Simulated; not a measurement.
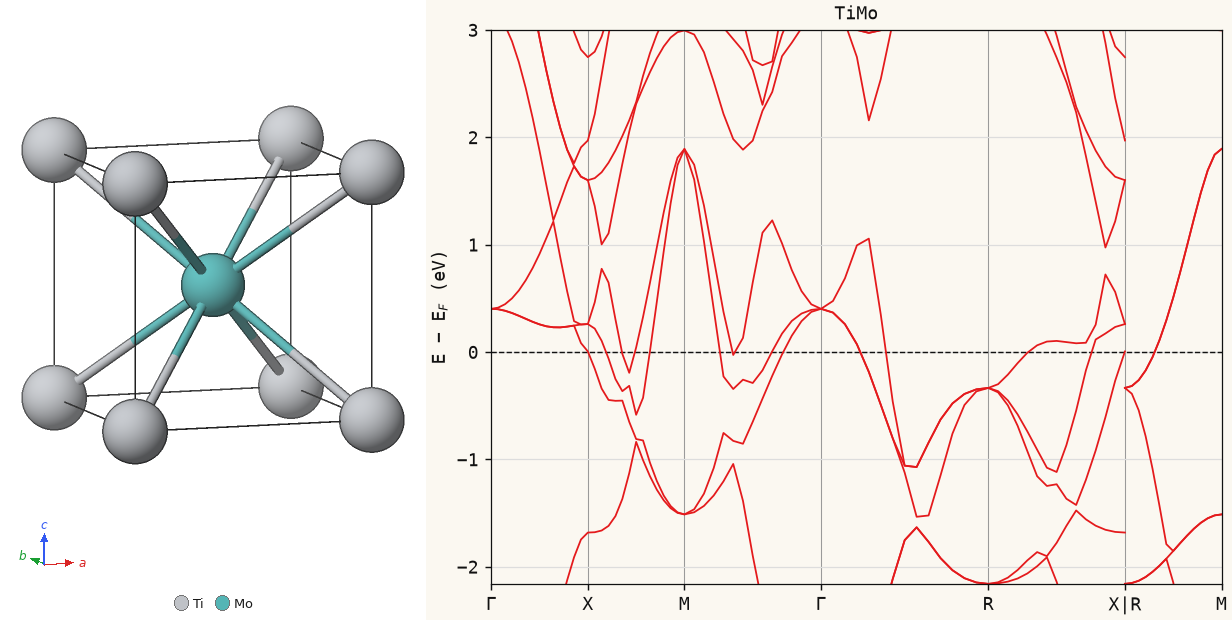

Band structure, beside the structure. Energies are counted from the Fermi level.

Calculation on TiMo, space group Pm-3m (No. 221), 2 atoms in the cell.

Level of theory: DFT r2SCAN, scalar-relativistic, plane waves, PAW, no spin polarisation, 18×18×18 k mesh, 500 eV cutoff.

Metal, semiconductor or insulator?

Answer. A metal: 3 bands cross the Fermi level along this path.

The structure is an invented one, so it need not be a known or stable phase.

Time and hardware: the r2SCAN single point behind this took 34 s of wall time on one thread of Intel Xeon at 2.7 GHz. Shared host; development build.
